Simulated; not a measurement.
**CaF2 (Fluorite, Fm-3m): the dielectric response against the k mesh**

Aim: how dense a k mesh do ε∞ and the zone-centre modes of CaF2 (Fluorite, Fm-3m) need?

Calculated with an electronic-structure code; DFT LDA, scalar-relativistic, plane waves, PAW; PAW set soft_1.

## (1) The structure

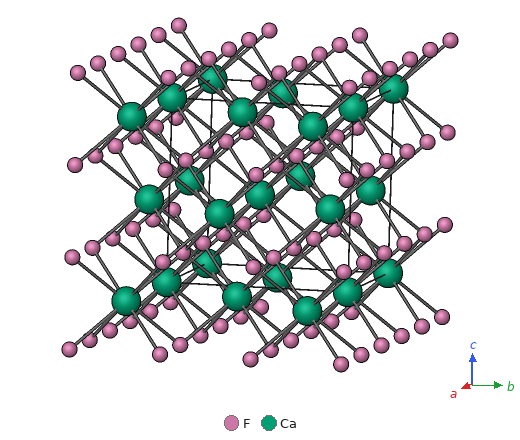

Start, viewed slightly off an axis; fluorine pink, calcium teal. 2×1×1 cells are drawn. This picture shows the conventional cell, with its axes. Some periodic images of atoms are drawn too.

## (2) Relaxation

The cell and atoms are relaxed, since residual forces and stress would shift the frequencies.

input.yaml

```yaml
crystal:
  lattice:
    - [0.0, 2.731, 2.731]
    - [2.731, 0.0, 2.731]
    - [2.731, 2.731, 0.0]
  atoms:
    - { symbol: F, position: [0.25, 0.25, 0.25] }
    - { symbol: F, position: [0.75, 0.75, 0.75] }
    - { symbol: Ca, position: [0.0, 0.0, 0.0] }
kpoints:
  mp_grid: { grid: [8, 8, 8] }
hamiltonian:
  xc: lda
  pseudopotentials: { kind: paw, paw: { folder: soft_1 }, xc_functional: pbe }
scf:
  occupations: { method: gaussian, width: 0.02 }
output:
  forces: true
  stress: true
  eigenvalues: true
relax:
  adjacent_minimum: "off"
  f_tol: 0.005
  max_steps: 80
  cell: { stress_tol: 0.05 }
```

On the command line:

```sh
> dft run input.yaml --threads 4 --pin off --max-ram 10240MiB --backend cpu --events-out ev --progress --plain --runs-dir out
```

Numbers of over 12 decimals in the logs are rounded to 6 here.

Log:

```text
Engine: dft, x86_64-unknown-linux-gnu
Pseudopotentials: kind: paw
Pseudopotential: F, paw, valence charge 7, recommended cutoff 420 eV (normal), soft_1/F.paw
Pseudopotential: Ca, paw, valence charge 10, recommended cutoff 420 eV (normal), soft_1/Ca.paw
Functional definition: SPW92
  exchange = slater_x
  correlation = pw_c
Crystal: 3 atoms, lattice volume = 40.738 Å³
Basis set: ecut = 420 eV, 821 PW (Γ)
Bands: 16, of which v1, the nominal top of the filled ones, is band 12 counted from 1 (11 counted from 0)
Symmetry: 48 space group operations
Space group: Fm-3m (ITA 225), of the structure as read, at distance tolerance 3.4e-5 Å
k-points: 29 of 512
Non-local potential: F, projectors of the file, l = 0: 2, l = 1: 2, l = 2: 1
Non-local potential: Ca, projectors of the file, l = 0: 3, l = 1: 2, l = 2: 2
PAW form: soft (Blöchl's): semilocal exchange-correlation on the pseudo side does not see the compensation charge
PAW frozen core: F, regenerated for the run's functional, and the local potential with it (the file was generated under x = pbe(κ = 0.804, μ = 0.219515), c = pbe(β = 0.066725))
PAW frozen core: Ca, regenerated for the run's functional, and the local potential with it (the file was generated under x = pbe(κ = 0.804, μ = 0.219515), c = pbe(β = 0.066725))
PAW one-centre angular grid: F, 110 points (default); XC on 64 Gauss nodes
PAW one-centre angular grid: Ca, 110 points (default); XC on 64 Gauss nodes
Initial density: superposition of atomic densities (chi_scale 0.1, normalization cell, long waves kept (reshape's long-wave potential 0.00 eV rms))
Initial wavefunctions: pseudopotential atomic-orbital guess
Functional: x = slater, c = lda
SCF iter   1: F=—  HF=-3370.083689 eV  |F-HF|=—  |Δ(HF+E_count)|=         —  Δρ=1.79e-1  dr2=1.23e1  ethr=3.10e-3  ⟨swp⟩=6.4  Hψ=2934  notcnv=0
preconditioner: auto → none  [insulator: Δε(μ)=3.983 eV  Ē_g=15.540 eV  σ=0.020 eV  W_gap=1.00  n_scr=14 (ndim 8)  ℏωp=27.3 eV  f_vac=0.000  D(μ)=0.00/eV (n_scr^D=0)  ε∞_Penn≈4.1]
SCF iter   2: F=—  HF=-3366.688719 eV  |F-HF|=—  |Δ(HF+E_count)|=    3.39e0  Δρ=4.38e-2  dr2=4.16e-1  ethr=3.10e-3  ⟨swp⟩=3.9  Hψ=1337  notcnv=0
SCF iter   3: F=—  HF=-3366.593306 eV  |F-HF|=—  |Δ(HF+E_count)|=   9.54e-2  Δρ=1.06e-2  dr2=2.67e-2  ethr=1.73e-3  ⟨swp⟩=2.1  Hψ=764  notcnv=0
SCF iter   4: F=—  HF=-3366.600298 eV  |F-HF|=—  |Δ(HF+E_count)|=   6.99e-3  Δρ=1.59e-3  dr2=9.69e-4  ethr=1.11e-4  ⟨swp⟩=3.0  Hψ=901  notcnv=0
SCF iter   5: F=—  HF=-3366.600597 eV  |F-HF|=—  |Δ(HF+E_count)|=   2.99e-4  Δρ=2.95e-4  dr2=2.40e-5  ethr=4.04e-6  ⟨swp⟩=2.1  Hψ=930  notcnv=0
SCF iter   6: F=—  HF=-3366.600589 eV  |F-HF|=—  |Δ(HF+E_count)|=   8.31e-6  Δρ=3.20e-5  dr2=2.43e-7  ethr=9.98e-8  ⟨swp⟩=2.0  Hψ=807  notcnv=0
SCF iter   7: F=-3366.600589 eV  HF=-3366.600589 eV  |F-HF|=7.21e-9  |Δ(HF+E_count)|=   6.05e-8  Δρ=3.74e-6  dr2=7.89e-9  ethr=4.17e-10  ⟨swp⟩=5.4  Hψ=2236  notcnv=0
SCF 1 converged in 7 iterations: F = -3366.600589 eV  dr2 = 7.89e-9
  greatest PAW one-centre occupation: 0.996 electrons in one spin orbital (limit 2), on the Ca atom at site 2 (counted from 0), in its partial waves of l = 0
relax step   1: F+E_penalty+E_count = -3366.60058861 eV  Δ(F+E_penalty+E_count) = +0.000e0 eV  max|allowed force component| = 7.324e-18 eV/Å  Δτ_max = 0.0000 Å  P = -6.478 GPa  Ω = 40.738 Å³  (7 SCF iters, dr2 threshold 1.00e-7 eV, accepted)
Crystal: 3 atoms, lattice volume = 38.184 Å³
Basis set: ecut = 420 eV, 725 PW (Γ)
Initial density: handed on by an earlier stage of this run
Initial wavefunctions: those handed on with the density
iter 1 solved again at ethr=5.97e-5 eV; its pass at ethr=3.10e-3 eV (dr2=1.43e-2 eV) is discarded
SCF iter   1: F=—  HF=-3366.675613 eV  |F-HF|=—  |Δ(HF+E_count)|=         —  Δρ=4.82e-3  dr2=1.45e-2  ethr=5.97e-5  ⟨swp⟩=1.1  Hψ=2887  notcnv=0
preconditioner: auto → none  [insulator: Δε(μ)=7.235 eV  Ē_g=18.392 eV  σ=0.020 eV  W_gap=1.00  n_scr=14 (ndim 8)  ℏωp=28.2 eV  f_vac=0.088  D(μ)=0.00/eV (n_scr^D=0)  ε∞_Penn≈3.3]
SCF iter   2: F=—  HF=-3366.670104 eV  |F-HF|=—  |Δ(HF+E_count)|=   5.51e-3  Δρ=3.87e-3  dr2=2.86e-3  ethr=5.97e-5  ⟨swp⟩=2.8  Hψ=873  notcnv=0
SCF iter   3: F=—  HF=-3366.669448 eV  |F-HF|=—  |Δ(HF+E_count)|=   6.56e-4  Δρ=1.21e-3  dr2=5.36e-4  ethr=1.19e-5  ⟨swp⟩=2.0  Hψ=895  notcnv=0
SCF iter   4: F=—  HF=-3366.669310 eV  |F-HF|=—  |Δ(HF+E_count)|=   1.38e-4  Δρ=3.12e-4  dr2=2.08e-5  ethr=2.23e-6  ⟨swp⟩=2.0  Hψ=743  notcnv=0
SCF iter   5: F=—  HF=-3366.669311 eV  |F-HF|=—  |Δ(HF+E_count)|=   5.77e-7  Δρ=3.59e-5  dr2=2.26e-7  ethr=1.25e-9  ⟨swp⟩=4.3  Hψ=2273  notcnv=0
SCF iter   6: F=-3366.669311 eV  HF=-3366.669311 eV  |F-HF|=2.54e-9  |Δ(HF+E_count)|=   1.18e-7  Δρ=2.91e-6  dr2=2.89e-9  ethr=9.43e-10  ⟨swp⟩=2.2  Hψ=1534  notcnv=0
SCF 2 converged in 6 iterations: F = -3366.669311 eV  dr2 = 2.89e-9
relax step   2: F+E_penalty+E_count = -3366.66931081 eV  Δ(F+E_penalty+E_count) = -6.872e-2 eV  max|allowed force component| = 3.084e-17 eV/Å  Δτ_max = 0.0000 Å  P = -0.798 GPa  Ω = 38.184 Å³  energy of the carried Pulay correction = +8.255e-3 eV  (6 SCF iters, dr2 threshold 3.00e-7 eV, accepted)
Crystal: 3 atoms, lattice volume = 37.851 Å³
iter 1 solved again at ethr=1.06e-6 eV; its pass at ethr=3.10e-3 eV (dr2=2.55e-4 eV) is discarded
SCF iter   1: F=—  HF=-3366.671281 eV  |F-HF|=—  |Δ(HF+E_count)|=         —  Δρ=6.37e-4  dr2=2.57e-4  ethr=1.06e-6  ⟨swp⟩=2.1  Hψ=2850  notcnv=0
preconditioner: auto → none  [insulator: Δε(μ)=7.354 eV  Ē_g=18.523 eV  σ=0.020 eV  W_gap=1.00  n_scr=14 (ndim 8)  ℏωp=28.3 eV  f_vac=0.092  D(μ)=0.00/eV (n_scr^D=0)  ε∞_Penn≈3.3]
SCF iter   2: F=—  HF=-3366.671181 eV  |F-HF|=—  |Δ(HF+E_count)|=   1.00e-4  Δρ=4.95e-4  dr2=4.79e-5  ethr=1.06e-6  ⟨swp⟩=2.0  Hψ=891  notcnv=0
SCF iter   3: F=—  HF=-3366.671170 eV  |F-HF|=—  |Δ(HF+E_count)|=   1.02e-5  Δρ=1.76e-4  dr2=1.05e-5  ethr=2.00e-7  ⟨swp⟩=2.0  Hψ=783  notcnv=0
SCF iter   4: F=—  HF=-3366.671168 eV  |F-HF|=—  |Δ(HF+E_count)|=   2.72e-6  Δρ=4.41e-5  dr2=4.21e-7  ethr=4.37e-8  ⟨swp⟩=2.0  Hψ=631  notcnv=0
SCF iter   5: F=-3366.671168 eV  HF=-3366.671168 eV  |F-HF|=2.33e-9  |Δ(HF+E_count)|=   8.44e-9  Δρ=4.99e-6  dr2=4.64e-9  ethr=1.25e-9  ⟨swp⟩=4.9  Hψ=1849  notcnv=0
SCF 3 converged in 5 iterations: F = -3366.671168 eV  dr2 = 4.64e-9
relax step   3: F+E_penalty+E_count = -3366.67116771 eV  Δ(F+E_penalty+E_count) = -1.857e-3 eV  max|allowed force component| = 4.780e-17 eV/Å  Δτ_max = 0.0000 Å  P = +0.094 GPa  Ω = 37.851 Å³  energy of the carried Pulay correction = +9.372e-3 eV  (5 SCF iters, dr2 threshold 3.00e-7 eV, accepted)
[...]
relax step   4: F+E_penalty+E_count = -3366.67106057 eV  Δ(F+E_penalty+E_count) = +1.071e-4 eV  max|allowed force component| = 4.356e-17 eV/Å  Δτ_max = 0.0000 Å  P = -0.001 GPa  Ω = 37.886 Å³  energy of the carried Pulay correction = +9.255e-3 eV  (4 SCF iters, dr2 threshold 2.21e-8 eV, accepted)
[...]
relax step   5: F+E_penalty+E_count = -3366.66516117 eV  Δ(F+E_penalty+E_count) = +5.899e-3 eV  max|allowed force component| = 3.624e-17 eV/Å  Δτ_max = 0.0000 Å  P = -0.343 GPa  Ω = 37.886 Å³  stress off target by 3.43e-1 GPa  SCF on the basis re-selected at this cell (its energy is not comparable with the rows above)  (6 SCF iters)
[...]
relax step   6: F+E_penalty+E_count = -3366.66570482 eV  Δ(F+E_penalty+E_count) = -5.437e-4 eV  max|allowed force component| = 3.816e-17 eV/Å  Δτ_max = 0.0000 Å  P = +0.004 GPa  Ω = 37.760 Å³  energy of the carried Pulay correction = +4.104e-4 eV  (4 SCF iters, dr2 threshold 2.95e-7 eV, accepted)
iter 1 solved again at ethr=8.85e-7 eV; its pass at ethr=3.10e-3 eV (dr2=2.13e-4 eV) is discarded
SCF iter   1: F=—  HF=-3366.665323 eV  |F-HF|=—  |Δ(HF+E_count)|=         —  Δρ=2.85e-5  dr2=7.75e-8  ethr=8.85e-7  ⟨swp⟩=2.2  Hψ=3951  notcnv=0
eigensolver tolerance schedule: the retry pair's looser diagonalisation over-reported the residual by 2741.51 of it (diagonalisation noise at 3.61 of the residual, at the tolerance the schedule requests for it); recorded, not acted on — ethr = c·dr2/N_el stays at c = 1.0e-1
preconditioner: auto → none  [insulator: Δε(μ)=7.379 eV  Ē_g=18.548 eV  σ=0.020 eV  W_gap=1.00  n_scr=14 (ndim 8)  ℏωp=28.3 eV  f_vac=0.092  D(μ)=0.00/eV (n_scr^D=0)  ε∞_Penn≈3.3]
SCF iter   2: F=—  HF=-3366.665324 eV  |F-HF|=—  |Δ(HF+E_count)|=   1.15e-6  Δρ=1.21e-5  dr2=1.90e-8  ethr=3.23e-10  ⟨swp⟩=2.3  Hψ=845  notcnv=0
SCF iter   3: F=—  HF=-3366.665324 eV  |F-HF|=—  |Δ(HF+E_count)|=   1.52e-9  Δρ=5.25e-6  dr2=4.94e-9  ethr=7.92e-11  ⟨swp⟩=2.0  Hψ=629  notcnv=0
SCF iter   4: F=—  HF=-3366.665324 eV  |F-HF|=—  |Δ(HF+E_count)|=   1.40e-9  Δρ=1.14e-6  dr2=2.92e-10  ethr=2.06e-11  ⟨swp⟩=2.0  Hψ=783  notcnv=0
SCF iter   5: F=-3366.665324 eV  HF=-3366.665324 eV  |F-HF|=4.55e-13  |Δ(HF+E_count)|=  6.50e-11  Δρ=2.17e-7  dr2=5.85e-12  ethr=1.00e-12  ⟨swp⟩=4.0  Hψ=2212  notcnv=0
SCF 7 converged in 5 iterations: F = -3366.665324 eV  dr2 = 5.85e-12
relax step   7: F+E_penalty+E_count = -3366.66532407 eV  Δ(F+E_penalty+E_count) = +3.808e-4 eV  max|allowed force component| = 4.048e-17 eV/Å  Δτ_max = 0.0000 Å  P = -0.009 GPa  Ω = 37.760 Å³  stress off target by 8.84e-3 GPa  SCF on the basis re-selected at this cell (its energy is not comparable with the rows above)  (5 SCF iters)
basis re-selected at this cell: Δ(F+E_penalty+E_count) = +3.808e-4 eV, ΔP = -0.013 GPa vs the last step (what re-selecting the basis moved, of the pressure what is left beyond the Pulay correction that the steps carried, after the strain that the cell walked since its last selection, with what the two solves' SCF thresholds leave and, on support functions, any second-order correction that the steps lacked; it is no m [...]
SCF converged after 5 iterations
Free energy (F): -3366.665324 eV
Harris-Foulkes:  -3366.665324 eV  (|F-HF|=4.55e-13)
Internal energy: -3366.665324 eV  (E = F + TS)
E sigma→0 (E₀):  -3366.665324 eV
Fermi energy:    7.353780 eV
--- Per-component energies (eV) ---
  E_band       = -173.708003
  E_kinetic    = 650.170022
  E_local      = -1737.758299  (includes V_loc(G=0)·N_el)
  E_nonlocal   = 272.366247
  E_hartree    = 609.317884
  E_xc         = -278.946265
  E_vxc        = -355.805441  (∫ρ·V_xc dr)
  E_paw        = -1207.081408  (= ΣΔE_a)
  E_vpaw       = -221.317701  (= ΣTr[D̂ρ^β])
  E_aug_tail   = 0.001427  (compensation charges beyond the density's cutoff)
  E_ewald      = -1675.244601
  E_core_change = 0.509669  (= ΣΔE_core)
  E_smearing   = -0.000000  (= −TS)
  E_closure    = -0.000000  (closes the sum)
  Σ components = -3366.665324   (vs F -3366.665324, Δ=0.00e0)
--- Forces (eV/Å), atoms counted from 1 ---
  atom   1  F     -0.00000000     0.00000000     0.00000000
  atom   2  F      0.00000000    -0.00000000    -0.00000000
  atom   3  Ca    -0.00000000     0.00000000     0.00000000
  max |Σ_I F_I| component: 1.39e-17 eV/Å
--- Stress (GPa, compression-positive) ---
       -0.008836       0.000000      -0.000000
        0.000000      -0.008836      -0.000000
       -0.000000       0.000000      -0.008836
  P = ⅓ Tr σ = -0.0088 GPa (-0.088 kbar)
--- Band table (eV; the first three rows and the last of 29) ---
  k-point 0: bands = [... 8 lower, 1.2480, 3.3924, 3.3924, 3.3924, 11.0432, 12.9857, 12.9857, 15.4658]
  k-point 1: bands = [... 8 lower, 1.4060, 3.1872, 3.3106, 3.3106, 11.4616, 13.0275, 13.0275, 15.2935]
  k-point 2: bands = [... 8 lower, 1.7776, 2.7606, 3.1069, 3.1069, 12.3835, 13.1244, 13.1244, 15.0115]
  k-point 28: bands = [... 8 lower, 2.5204, 2.5204, 3.3390, 3.5610, 12.1030, 13.6812, 13.9825, 13.9825]
--- Relaxed structure (5 steps of the walk, 5 accepted, 2 SCFs on fresh bases) ---
  F+E_penalty+E_count = -3366.66532407 eV   max|allowed force component| = 4.048e-17 eV/Å   (the final SCF, on the basis selected at the relaxed cell)
  cell:  # Å, volume = 37.7599 Å³
    - [0, 2.662769, 2.662769]
    - [2.662769, 0, 2.662769]
    - [2.662769, 2.662769, 0]
  atoms:
    - { symbol: F, position: [0.25, 0.25, 0.25] }
    - { symbol: F, position: [0.75, 0.75, 0.75] }
    - { symbol: Ca, position: [0, 0, 0] }
```

Run time: 2.4 s. Hardware: 4 threads of AMD EPYC 7B13 (Zen 3), shared host; peak memory 0.37 GiB; 7.4 s of CPU time.

The steps of the relaxation:

```csv
step,energy less that of the first step (eV),largest force component (eV/Å),pressure (GPa),volume (Å³)
1,0.0000,0.0000,-6.48,40.74
2,-0.0687,0.0000,-0.80,38.18
3,-0.0706,0.0000,0.09,37.85
4,-0.0705,0.0000,0.00,37.89
5*,-0.0646,0.0000,-0.34,37.89
6,-0.0651,0.0000,0.00,37.76
7*,-0.0647,0.0000,-0.01,37.76
```

Relaxation steps marked * repeat the geometry before them on a plane-wave basis chosen anew for their cell, so energy and pressure can jump there.

The run keeps the 48 symmetry operations that it works with, so distortions that break them were not tested.

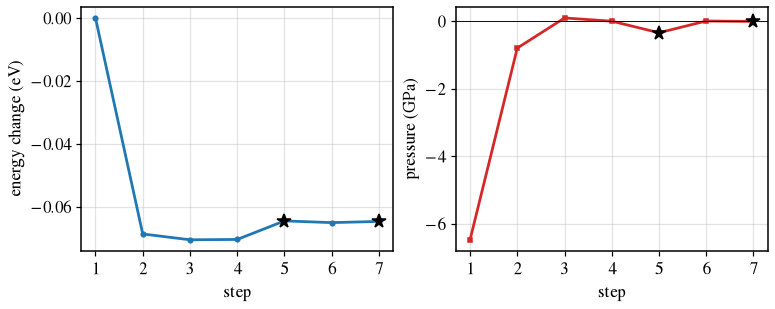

Energy and pressure along the relaxation. Stars mark steps on a basis chosen anew.

```csv
"conventional cell, symmetrised",before,after,change
a (Å),5.462,5.326,-2.5 %
b (Å),5.462,5.326,-2.5 %
c (Å),5.462,5.326,-2.5 %
volume (Å³/atom),13.58,12.59,-7.3 %
```

The relaxed structure:

```
F Ca
1.0
     0.00000    2.66277    2.66277
     2.66277    0.00000    2.66277
     2.66277    2.66277    0.00000
F Ca
2 1
Direct
  0.25000 0.25000 0.25000
  0.75000 0.75000 0.75000
  0.00000 0.00000 0.00000
```

Numbers from this step:

```yaml
pressure: -0.008836 GPa
gap_on_the_k_mesh: 7.379 eV
volume_per_atom: 12.59 Å³
```

In this step the volume went from 13.58 to 12.59 Å³/atom.

## (3) Tight relaxation

Phonons need small forces and stress, so the relaxation is finished with tight tolerances on 8×8×8 k points.

input.yaml, the sections that differ from step 2:

```yaml
crystal:
  lattice:
    - [0.0, 2.6627688143, 2.6627688143]
    - [2.6627688143, 0.0, 2.6627688143]
    - [2.6627688143, 2.6627688143, 0.0]
  atoms:
    - { symbol: F, position: [0.25, 0.25, 0.25] }
    - { symbol: F, position: [0.75, 0.75, 0.75] }
    - { symbol: Ca, position: [0.0, 0.0, 0.0] }
scf:
  occupations: { method: fixed }
relax:
  adjacent_minimum: "off"
  f_tol: 0.001
  max_steps: 60
  cell: { stress_tol: 0.01 }
# kpoints, hamiltonian, output: as in step 2
```

Log:

```text
[...]
Crystal: 3 atoms, lattice volume = 37.760 Å³
Basis set: ecut = 420 eV, 725 PW (Γ)
Bands: 16, of which v1, the nominal top of the filled ones, is band 12 counted from 1 (11 counted from 0)
Symmetry: 48 space group operations
[...]
k-points: 29 of 512
[...]
--- Relaxed structure (1 steps of the walk, 1 accepted, 1 SCFs on fresh bases) ---
[...]
cell:  # Å, volume = 37.7599 Å³
    - [0.0, 2.6627688143, 2.6627688143]
    - [2.6627688143, 0.0, 2.6627688143]
    - [2.6627688143, 2.6627688143, 0.0]
  atoms:
    - { symbol: F, position: [0.25, 0.25, 0.25] }
    - { symbol: F, position: [0.75, 0.75, 0.75] }
    - { symbol: Ca, position: [0.0, 0.0, 0.0] }
[key lines of the parts left out:]
SCF converged after 6 iterations
Free energy (F): -3366.665324 eV
Fermi energy:    3.664294 eV
P = ⅓ Tr σ = -0.0088 GPa (-0.088 kbar)
```

The job ended after 0.79 s (4 threads; peak memory 0.36 GiB).

Little changed from the start: no atom moved by 0.005 Å and no cell edge by 0.1 %.

This step gave:

| Quantity | Value |
| --- | --- |
| pressure | -0.008833 GPa |

The forces vanish by symmetry and the pressure is -0.009 GPa, within the tolerances set. The cell now holds 12.59 Å³/atom.

(Part 1 of 2 ends here.)

[Logs are printed without paths, hosts, clocks, repeated set-up lines and the standing remarks that a program may print on its own settings, such as how far it seeks lower states.]

[Hosts, paths, dates, database ids (printed as entryN), source tags and the programs' standing remarks are cut or masked in the printed files.]
